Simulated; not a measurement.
Geometry relaxation of Sn12O (part 1 of 2)

Sn12O (slab, 13 atoms in the cell), computed with DFT PBE, scalar-relativistic, plane waves, PAW, no spin polarisation.

The structure derives from an entry of the Crystallography Open Database. The input holds or restrains some coordinates. Forces given for the steps count only the free coordinates. It belongs to a series of runs on one base structure; here: O at the far end of a hop. Figures and captions count atoms from 1; the log counts them from 0 in places.

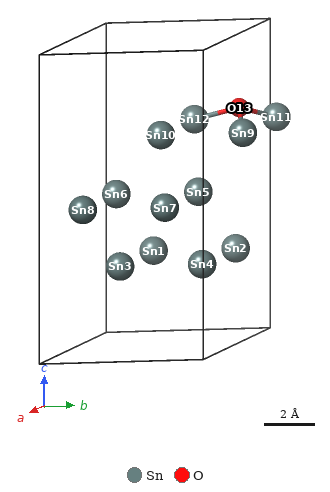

Fig. 1: The input geometry (ball-and-stick view of the cell of the calculation, with the vacuum cut short, seen slightly off an axis; atoms are numbered from 1 in the order of the input). An atom can appear more than once, as a periodic image.

### Summary

| quantity | value |
| --- | --- |
| outcome | converged under the restraints of the input |
| electrons treated | 174 |
| free energy | −72855.1549 eV |
| work function, top face | 3.76 eV |
| work function, bottom face | 3.65 eV |
| Fermi energy | 1.258 eV |
| gap on the k-point mesh | none (metallic) |
| final volume | 988.93 Å³ |
| work function (upper face) | 3.76 eV |
| largest force (length of the vector) at the end, held atoms and coordinates included | 0.222 eV/Å |
| hardware | 4 threads of Arm Neoverse V2, 24 GiB of memory available, shared host |
| wall time | 4 min (CPU time 16 min) |
| peak memory | 2.7 GiB |

The program warns: the exchange-correlation potential is rough where the density is thin.

### Input file
```yaml
crystal:
  lattice:
    - [6.9621636318, 0.0, 0.0]
    - [-3.4810818159, 5.7835839875, 0.0]
    - [0.0, 0.0, 24.5598373007]
  atoms:
    - { symbol: Sn, position: [0.1811358328, 0.3622716657, 0.3460934979] }
    - { symbol: Sn, position: [0.1811358328, 0.8622716657, 0.3460934979] }
    - { symbol: Sn, position: [0.6811358328, 0.3622716657, 0.3460934979] }
    - { symbol: Sn, position: [0.6811358328, 0.8622716657, 0.3460934979] }
    - { symbol: Sn, position: [0.3524380874, 0.7048761748, 0.452381015] }
    - { symbol: Sn, position: [0.3524380874, 0.2048761748, 0.452381015] }
    - { symbol: Sn, position: [0.8524380874, 0.7048761748, 0.452381015] }
    - { symbol: Sn, position: [0.8524380874, 0.2048761748, 0.452381015] }
    - { symbol: Sn, position: [0.5231139994, 0.0462279989, 0.5588064344] }
    - { symbol: Sn, position: [0.5231139994, 0.5462279989, 0.5588064344] }
    - { symbol: Sn, position: [0.0231139994, 0.0462279989, 0.5588064344] }
    - { symbol: Sn, position: [0.0231139994, 0.5462279989, 0.5588064344] }
    - { symbol: O, position: [0.195783449, 0.8893561265, 0.5851532579] }
basis:
  ecutwfc: 420
kpoints:
  mp_grid: { grid: [5, 5, 1] }
hamiltonian:
  xc: pbe
scf:
  occupations: { method: gaussian, width: 0.1 }
output:
  forces: true
  eigenvalues: true
  write_density: true
  write_potential: true
  elf: true
  volumetric_format: npy
relax:
  adjacent_minimum: "off"
  f_tol: 0.02
  max_steps: 70
  constraints: [{ sites: [0, 1, 2, 3] }]
efield:
  axis: 3
  dipole_correction: true
  ramp_width: 0.04
```

Launch command:
```bash
dft run input.yaml --threads 4 --pin off --max-ram 10240MiB --backend cpu --events-out ev --progress --plain --runs-dir out
```

### Output
```
Engine: dft, aarch64-unknown-linux-gnu
Pseudopotentials: kind: paw
Pseudopotential: Sn, paw, valence charge 14, recommended cutoff 420 eV (normal), Sn.paw
Pseudopotential: O, paw, valence charge 6, recommended cutoff 420 eV (normal), O.paw
Functional definition: PBE
  parameter kappa = 0.804
  parameter beta = 0.06672455060314922
  exchange = pbe_x(kappa = kappa, mu = beta*pi^2/3)
  correlation = pbe_c(beta = beta)
Crystal: 13 atoms, lattice volume = 988.933 Å³
Basis set: ecut = 420 eV, 19367 PW (Γ), exchange–correlation on 96×96×360 points (8 copies of the dense FFT grid, shifted against one another)
Bands: 105, of which v1, the nominal top of the filled ones, is band 87 counted from 1 (86 counted from 0)
Symmetry: 1 space group operations
Space group: P1 (ITA 1), of the structure as read, at distance tolerance 1.0e-4 Å
k-points: 13 of 25 (time reversal used)
Non-local potential: Sn, projectors of the file, l = 0: 2, l = 1: 2, l = 2: 2, l = 3: 2
Non-local potential: O, projectors of the file, l = 0: 2, l = 1: 2, l = 2: 1
PAW form: soft (Blöchl's): semilocal exchange-correlation on the pseudo side does not see the compensation charge
PAW one-centre angular grid: Sn, 590 points (default); XC on 64 Gauss nodes
PAW one-centre angular grid: O, 110 points (default); XC on 64 Gauss nodes
Initial density: superposition of atomic densities (neutral atoms: chi_scale 0, normalization atom), corrected by the library's trained network
Initial wavefunctions: pseudopotential atomic-orbital guess
Functional: x = pbe(κ = 0.804, μ = 0.2195149727645171), c = pbe(β = 0.06672455060314922)
SCF iter   1: F=—  HF=-72855.002168 eV  |F-HF|=—  |Δ(HF+E_count)|=         —  Δρ=1.67e-3  dr2=1.12e-1  ethr=1.77e-3  p=-0.017 e·Å  D=-3.03e-3 V/Å  ΔV_dip=0.07 eV  dr2_dipole=1.26e-2  V_vac-E_F(+/−)=3.99/3.91 eV  ⟨swp⟩=8.7  Hψ=5543  notcnv=0
efield: sawtooth ramp at fractional position 0.9456 (placed from the atoms, in the widest stretch of the axis that holds none; the zero of the levels goes with the place), width 0.0400; the density the first Hamiltonian is built on has a dipole p = -0.017 e·Å; the dipole correction subtracts the counter field D = -3.03e-3 V/Å, which shifts the + side's vacuum level by +0.07 eV against the − side's; the planar-averaged density in the ramp window peaks in size at 4.9e-6 e/Å³
preconditioner: auto → LDOS  [insulator: Δε(μ)=0.123 eV  Ē_g=18.652 eV  σ=0.100 eV  W_gap=0.52  n_scr=134 (ndim 8)  ℏωp=15.6 eV  f_vac=0.615  D(μ)=5.20/eV (n_scr^D=6)  ε∞_Penn≈1.7  β→1.0]
SCF iter   2: F=—  HF=-72854.990539 eV  |F-HF|=—  |Δ(HF+E_count)|=   1.16e-2  Δρ=1.12e-3  dr2=2.57e-2  ethr=6.44e-5  p=-0.008 e·Å  D=-1.50e-3 V/Å  ΔV_dip=0.04 eV  dr2_dipole=1.52e-3  V_vac-E_F(+/−)=3.73/3.70 eV  ⟨swp⟩=2.0  Hψ=2757  notcnv=0  defer=93
SCF iter   3: F=—  HF=-72854.986465 eV  |F-HF|=—  |Δ(HF+E_count)|=   4.07e-3  Δρ=5.32e-4  dr2=6.93e-3  ethr=1.48e-5  p=-0.012 e·Å  D=-2.26e-3 V/Å  ΔV_dip=0.06 eV  dr2_dipole=1.14e-4  V_vac-E_F(+/−)=3.74/3.69 eV  ⟨swp⟩=2.0  Hψ=2395  notcnv=0  defer=93
SCF iter   4: F=—  HF=-72854.984761 eV  |F-HF|=—  |Δ(HF+E_count)|=   1.70e-3  Δρ=1.33e-4  dr2=4.09e-4  ethr=3.98e-6  p=-0.012 e·Å  D=-2.21e-3 V/Å  ΔV_dip=0.05 eV  dr2_dipole=3.04e-5  V_vac-E_F(+/−)=3.72/3.66 eV  ⟨swp⟩=2.0  Hψ=2381  notcnv=0  defer=93
SCF iter   5: F=—  HF=-72854.984710 eV  |F-HF|=—  |Δ(HF+E_count)|=   5.03e-5  Δρ=3.79e-5  dr2=5.25e-5  ethr=2.35e-7  p=-0.012 e·Å  D=-2.21e-3 V/Å  ΔV_dip=0.05 eV  dr2_dipole=2.30e-6  V_vac-E_F(+/−)=3.71/3.65 eV  ⟨swp⟩=2.0  Hψ=2397  notcnv=0  defer=93
SCF iter   6: F=-72854.984705 eV  HF=-72854.984705 eV  |F-HF|=5.56e-7  |Δ(HF+E_count)|=   5.04e-6  Δρ=1.22e-5  dr2=2.89e-6  ethr=5.75e-9  p=-0.012 e·Å  D=-2.21e-3 V/Å  ΔV_dip=0.05 eV  dr2_dipole=1.63e-8  V_vac-E_F(+/−)=3.70/3.65 eV  ⟨swp⟩=25.4  Hψ=16492  notcnv=0
SCF 1 converged in 6 iterations: F = -72854.984705 eV  dr2 = 2.89e-6
  greatest PAW one-centre occupation: 0.992 electrons in one spin orbital (limit 2), on the Sn atom at site 11 (counted from 0), in its partial waves of l = 2
relax step   1: F+E_penalty+E_count = -72854.98470469 eV  Δ(F+E_penalty+E_count) = +0.000e0 eV  max|allowed force component| = 1.055e0 eV/Å  Δτ_max = 0.0000 Å  (6 SCF iters, dr2 threshold 1.00e-5 eV, accepted)
Initial density: handed on by an earlier stage of this run
Initial wavefunctions: those handed on with the density
iter 1 solved again at ethr=4.05e-5 eV; its pass at ethr=3.10e-3 eV (dr2=7.05e-2 eV) is discarded
SCF iter   1: F=—  HF=-72855.150805 eV  |F-HF|=—  |Δ(HF+E_count)|=         —  Δρ=2.72e-3  dr2=7.05e-2  ethr=4.05e-5  p=-0.012 e·Å  D=-2.21e-3 V/Å  ΔV_dip=0.05 eV  dr2_dipole=4.02e-3  V_vac-E_F(+/−)=3.69/3.64 eV  ⟨swp⟩=1.6  Hψ=5131  notcnv=0  defer=94
efield: sawtooth ramp at fractional position 0.9456 (handed on by an earlier solve), width 0.0400; the density the first Hamiltonian is built on has a dipole p = -0.012 e·Å; the dipole correction subtracts the counter field D = -2.21e-3 V/Å, which shifts the + side's vacuum level by +0.05 eV against the − side's; the planar-averaged density in the ramp window peaks in size at 3.1e-7 e/Å³
preconditioner: auto → LDOS  [metal: Δε(μ)=0.134 eV  Ē_g=18.612 eV  σ=0.100 eV  W_gap=0.48  n_scr=134 (ndim 8)  ℏωp=15.6 eV  f_vac=0.619  D(μ)=4.79/eV (n_scr^D=6)  β→1.0]
SCF iter   2: F=—  HF=-72855.143147 eV  |F-HF|=—  |Δ(HF+E_count)|=   7.66e-3  Δρ=1.30e-3  dr2=1.80e-2  ethr=4.05e-5  p=-0.012 e·Å  D=-2.17e-3 V/Å  ΔV_dip=0.05 eV  dr2_dipole=7.46e-5  V_vac-E_F(+/−)=3.70/3.65 eV  ⟨swp⟩=2.0  Hψ=2485  notcnv=0  defer=94
SCF iter   3: F=—  HF=-72855.137896 eV  |F-HF|=—  |Δ(HF+E_count)|=   5.25e-3  Δρ=4.59e-4  dr2=2.75e-3  ethr=1.04e-5  p=-0.013 e·Å  D=-2.38e-3 V/Å  ΔV_dip=0.06 eV  dr2_dipole=8.46e-6  V_vac-E_F(+/−)=3.71/3.65 eV  ⟨swp⟩=2.0  Hψ=2398  notcnv=0  defer=94
SCF iter   4: F=—  HF=-72855.137151 eV  |F-HF|=—  |Δ(HF+E_count)|=   7.45e-4  Δρ=9.84e-5  dr2=9.34e-5  ethr=1.58e-6  p=-0.014 e·Å  D=-2.57e-3 V/Å  ΔV_dip=0.06 eV  dr2_dipole=5.40e-6  V_vac-E_F(+/−)=3.71/3.65 eV  ⟨swp⟩=2.0  Hψ=2486  notcnv=0  defer=97
SCF iter   5: F=-72855.137148 eV  HF=-72855.137146 eV  |F-HF|=1.39e-6  |Δ(HF+E_count)|=   4.77e-6  Δρ=1.95e-5  dr2=5.22e-6  ethr=4.00e-8  p=-0.014 e·Å  D=-2.57e-3 V/Å  ΔV_dip=0.06 eV  dr2_dipole=7.09e-8  V_vac-E_F(+/−)=3.71/3.65 eV  ⟨swp⟩=25.2  Hψ=17002  notcnv=0
SCF 2 converged in 5 iterations: F = -72855.137148 eV  dr2 = 5.22e-6
relax step   2: F+E_penalty+E_count = -72855.13714754 eV  Δ(F+E_penalty+E_count) = -1.524e-1 eV  max|allowed force component| = 2.936e-1 eV/Å  Δτ_max = 0.1388 Å  (5 SCF iters, dr2 threshold 6.96e-5 eV, accepted)
SCF iter   1: F=—  HF=-72855.153511 eV  |F-HF|=—  |Δ(HF+E_count)|=         —  Δρ=6.93e-4  dr2=4.18e-3  ethr=3.14e-5  p=-0.014 e·Å  D=-2.57e-3 V/Å  ΔV_dip=0.06 eV  dr2_dipole=1.85e-6  V_vac-E_F(+/−)=3.72/3.65 eV  ⟨swp⟩=3.2  Hψ=3273  notcnv=0  defer=105
efield: sawtooth ramp at fractional position 0.9456 (handed on by an earlier solve), width 0.0400; the density the first Hamiltonian is built on has a dipole p = -0.014 e·Å; the dipole correction subtracts the counter field D = -2.57e-3 V/Å, which shifts the + side's vacuum level by +0.06 eV against the − side's; the planar-averaged density in the ramp window peaks in size at 4.4e-7 e/Å³
preconditioner: auto → LDOS  [insulator: Δε(μ)=0.141 eV  Ē_g=18.628 eV  σ=0.100 eV  W_gap=0.53  n_scr=134 (ndim 8)  ℏωp=15.6 eV  f_vac=0.619  D(μ)=4.49/eV (n_scr^D=6)  ε∞_Penn≈1.7  β→1.0]
SCF iter   2: F=—  HF=-72855.152588 eV  |F-HF|=—  |Δ(HF+E_count)|=   9.23e-4  Δρ=2.97e-4  dr2=1.21e-3  ethr=2.40e-6  p=-0.019 e·Å  D=-3.42e-3 V/Å  ΔV_dip=0.08 eV  dr2_dipole=1.03e-5  V_vac-E_F(+/−)=3.73/3.64 eV  ⟨swp⟩=2.2  Hψ=2709  notcnv=0  defer=105
SCF iter   3: F=—  HF=-72855.152217 eV  |F-HF|=—  |Δ(HF+E_count)|=   3.71e-4  Δρ=9.36e-5  dr2=1.28e-4  ethr=6.93e-7  p=-0.018 e·Å  D=-3.29e-3 V/Å  ΔV_dip=0.08 eV  dr2_dipole=1.62e-6  V_vac-E_F(+/−)=3.72/3.64 eV  ⟨swp⟩=2.0  Hψ=2393  notcnv=0  defer=105
SCF iter   4: F=-72855.152183 eV  HF=-72855.152184 eV  |F-HF|=7.75e-7  |Δ(HF+E_count)|=   3.36e-5  Δρ=1.78e-5  dr2=3.59e-6  ethr=3.10e-9  p=-0.018 e·Å  D=-3.28e-3 V/Å  ΔV_dip=0.08 eV  dr2_dipole=3.54e-9  V_vac-E_F(+/−)=3.72/3.64 eV  ⟨swp⟩=23.8  Hψ=16012  notcnv=0
SCF 3 converged in 4 iterations: F = -72855.152183 eV  dr2 = 3.59e-6
relax step   3: F+E_penalty+E_count = -72855.15218280 eV  Δ(F+E_penalty+E_count) = -1.504e-2 eV  max|allowed force component| = 7.502e-2 eV/Å  Δτ_max = 0.0407 Å  (4 SCF iters, dr2 threshold 5.39e-6 eV, accepted)
SCF iter   1: F=—  HF=-72855.157888 eV  |F-HF|=—  |Δ(HF+E_count)|=         —  Δρ=1.09e-3  dr2=1.02e-2  ethr=1.85e-5  p=-0.018 e·Å  D=-3.28e-3 V/Å  ΔV_dip=0.08 eV  dr2_dipole=2.46e-5  V_vac-E_F(+/−)=3.73/3.65 eV  ⟨swp⟩=3.2  Hψ=3159  notcnv=0  defer=103
efield: sawtooth ramp at fractional position 0.9456 (handed on by an earlier solve), width 0.0400; the density the first Hamiltonian is built on has a dipole p = -0.018 e·Å; the dipole correction subtracts the counter field D = -3.28e-3 V/Å, which shifts the + side's vacuum level by +0.08 eV against the − side's; the planar-averaged density in the ramp window peaks in size at 3.9e-7 e/Å³
preconditioner: auto → LDOS  [insulator: Δε(μ)=0.136 eV  Ē_g=18.620 eV  σ=0.100 eV  W_gap=0.55  n_scr=134 (ndim 8)  ℏωp=15.6 eV  f_vac=0.619  D(μ)=4.57/eV (n_scr^D=6)  ε∞_Penn≈1.7  β→1.0]
SCF iter   2: F=—  HF=-72855.155566 eV  |F-HF|=—  |Δ(HF+E_count)|=   2.32e-3  Δρ=4.60e-4  dr2=3.37e-3  ethr=5.85e-6  p=-0.030 e·Å  D=-5.53e-3 V/Å  ΔV_dip=0.14 eV  dr2_dipole=9.97e-5  V_vac-E_F(+/−)=3.79/3.65 eV  ⟨swp⟩=2.5  Hψ=2714  notcnv=0  defer=103
SCF iter   3: F=—  HF=-72855.154547 eV  |F-HF|=—  |Δ(HF+E_count)|=   1.02e-3  Δρ=1.10e-4  dr2=3.11e-4  ethr=1.94e-6  p=-0.024 e·Å  D=-4.33e-3 V/Å  ΔV_dip=0.11 eV  dr2_dipole=3.89e-5  V_vac-E_F(+/−)=3.76/3.65 eV  ⟨swp⟩=2.0  Hψ=2396  notcnv=0  defer=103
SCF iter   4: F=—  HF=-72855.154499 eV  |F-HF|=—  |Δ(HF+E_count)|=   4.74e-5  Δρ=2.76e-5  dr2=1.45e-5  ethr=1.79e-7  p=-0.025 e·Å  D=-4.56e-3 V/Å  ΔV_dip=0.11 eV  dr2_dipole=9.30e-7  V_vac-E_F(+/−)=3.76/3.65 eV  ⟨swp⟩=2.0  Hψ=2402  notcnv=0  defer=103
SCF iter   5: F=—  HF=-72855.154415 eV  |F-HF|=—  |Δ(HF+E_count)|=   8.45e-5  Δρ=6.91e-6  dr2=5.02e-7  ethr=8.33e-9  p=-0.025 e·Å  D=-4.53e-3 V/Å  ΔV_dip=0.11 eV  dr2_dipole=1.51e-8  V_vac-E_F(+/−)=3.76/3.65 eV  ⟨swp⟩=2.3  Hψ=2410  notcnv=0  defer=103
SCF iter   6: F=—  HF=-72855.154416 eV  |F-HF|=—  |Δ(HF+E_count)|=   8.05e-7  Δρ=2.95e-6  dr2=1.66e-7  ethr=5.75e-11  p=-0.025 e·Å  D=-4.52e-3 V/Å  ΔV_dip=0.11 eV  dr2_dipole=8.89e-9  V_vac-E_F(+/−)=3.76/3.65 eV  ⟨swp⟩=22.2  Hψ=13128  notcnv=0
SCF iter   7: F=-72855.154416 eV  HF=-72855.154416 eV  |F-HF|=1.47e-8  |Δ(HF+E_count)|=   7.56e-8  Δρ=7.48e-7  dr2=1.16e-8  ethr=5.75e-11  p=-0.025 e·Å  D=-4.52e-3 V/Å  ΔV_dip=0.11 eV  dr2_dipole=3.00e-10  V_vac-E_F(+/−)=3.76/3.65 eV  ⟨swp⟩=13.2  Hψ=10462  notcnv=0
SCF 4 converged in 7 iterations: F = -72855.154416 eV  dr2 = 1.16e-8
relax step   4: F+E_penalty+E_count = -72855.15441560 eV  Δ(F+E_penalty+E_count) = -2.233e-3 eV  max|allowed force component| = 2.566e-2 eV/Å  Δτ_max = 0.0597 Å  (7 SCF iters, accepted)
SCF iter   1: F=—  HF=-72855.155107 eV  |F-HF|=—  |Δ(HF+E_count)|=         —  Δρ=2.15e-4  dr2=5.92e-4  ethr=6.13e-6  p=-0.025 e·Å  D=-4.52e-3 V/Å  ΔV_dip=0.11 eV  dr2_dipole=3.12e-5  V_vac-E_F(+/−)=3.76/3.65 eV  ⟨swp⟩=2.1  Hψ=2946  notcnv=0  defer=107
efield: sawtooth ramp at fractional position 0.9456 (handed on by an earlier solve), width 0.0400; the density the first Hamiltonian is built on has a dipole p = -0.025 e·Å; the dipole correction subtracts the counter field D = -4.52e-3 V/Å, which shifts the + side's vacuum level by +0.11 eV against the − side's; the planar-averaged density in the ramp window peaks in size at 4.2e-7 e/Å³
preconditioner: auto → LDOS  [insulator: Δε(μ)=0.135 eV  Ē_g=18.624 eV  σ=0.100 eV  W_gap=0.54  n_scr=134 (ndim 8)  ℏωp=15.6 eV  f_vac=0.619  D(μ)=4.48/eV (n_scr^D=6)  ε∞_Penn≈1.7  β→1.0]
SCF iter   2: F=—  HF=-72855.155016 eV  |F-HF|=—  |Δ(HF+E_count)|=   9.17e-5  Δρ=1.01e-4  dr2=2.52e-4  ethr=3.40e-7  p=-0.023 e·Å  D=-4.27e-3 V/Å  ΔV_dip=0.10 eV  dr2_dipole=3.99e-6  V_vac-E_F(+/−)=3.75/3.65 eV  ⟨swp⟩=2.7  Hψ=2729  notcnv=0  defer=107
SCF iter   3: F=—  HF=-72855.154968 eV  |F-HF|=—  |Δ(HF+E_count)|=   4.71e-5  Δρ=3.12e-5  dr2=2.46e-5  ethr=1.45e-7  p=-0.024 e·Å  D=-4.47e-3 V/Å  ΔV_dip=0.11 eV  dr2_dipole=2.40e-7  V_vac-E_F(+/−)=3.76/3.65 eV  ⟨swp⟩=2.0  Hψ=2392  notcnv=0  defer=107
SCF iter   4: F=—  HF=-72855.154870 eV  |F-HF|=—  |Δ(HF+E_count)|=   9.80e-5  Δρ=5.17e-6  dr2=3.44e-7  ethr=1.41e-8  p=-0.024 e·Å  D=-4.42e-3 V/Å  ΔV_dip=0.11 eV  dr2_dipole=7.00e-8  V_vac-E_F(+/−)=3.76/3.65 eV  ⟨swp⟩=2.0  Hψ=2406  notcnv=0  defer=107
SCF iter   5: F=-72855.154871 eV  HF=-72855.154871 eV  |F-HF|=4.03e-8  |Δ(HF+E_count)|=   2.48e-7  Δρ=1.62e-6  dr2=4.45e-8  ethr=5.75e-11  p=-0.024 e·Å  D=-4.43e-3 V/Å  ΔV_dip=0.11 eV  dr2_dipole=6.63e-9  V_vac-E_F(+/−)=3.76/3.65 eV  ⟨swp⟩=20.2  Hψ=13005  notcnv=0
SCF 5 converged in 5 iterations: F = -72855.154871 eV  dr2 = 4.45e-8
  greatest PAW one-centre occupation: 0.992 electrons in one spin orbital (limit 2), on the Sn atom at site 10 (counted from 0), in its partial waves of l = 2
relax step   5: F+E_penalty+E_count = -72855.15487077 eV  Δ(F+E_penalty+E_count) = -4.552e-4 eV  max|allowed force component| = 6.005e-3 eV/Å  Δτ_max = 0.0103 Å  (5 SCF iters, accepted)
```

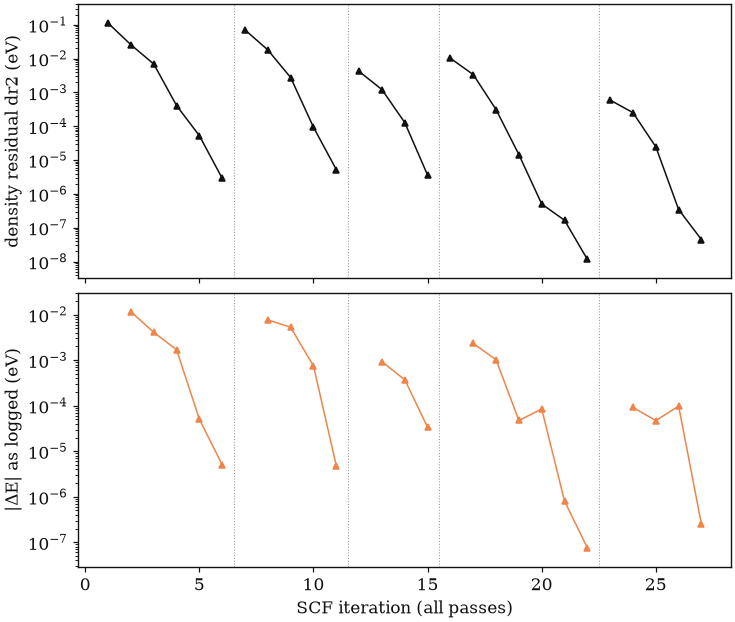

Fig. 2: Convergence of the self-consistent field: density residual dr2 and size of the energy change against the SCF iteration. The dotted lines part the SCF passes of the relaxation: geometry steps, rejected trials and re-solves on a re-selected basis. The 5 passes take 4 to 7 iterations each, 27 in all.

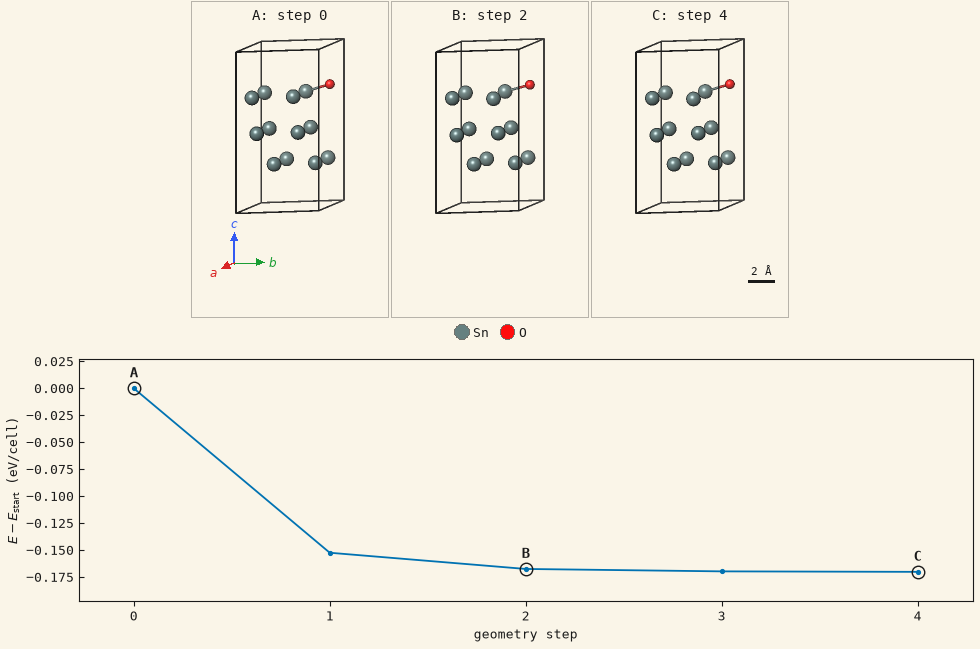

Fig. 3: Frames of the restrained relaxation (ball-and-stick view of the cell of the calculation, with the vacuum cut short, seen slightly off an axis) above the curves, on which the letters mark them (the first geometry is step 0 here and step 1 in the log).

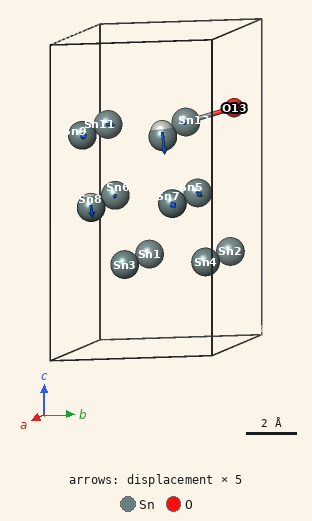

Fig. 4: Start (faint) and end (solid) with the displacements as blue arrows, magnified 5 times (ball-and-stick view of the cell of the calculation, with the vacuum cut short, seen slightly off an axis). Over 4 geometry steps the energy falls by 0.170 eV per cell of the calculation. Largest force component: 1.1 eV/Å at the start, 0.006 eV/Å at the end. The atom that moves furthest is Sn10 (0.19 Å). By element the largest moves are Sn 0.19 Å, O 0.01 Å. The lattice vectors keep their values. Distances before and after: Sn9–O13 2.060 → 2.148 Å, Sn11–O13 2.073 → 2.148 Å, Sn12–O13 2.087 → 2.142 Å. (Atoms are counted from 1 in the order of the input.)
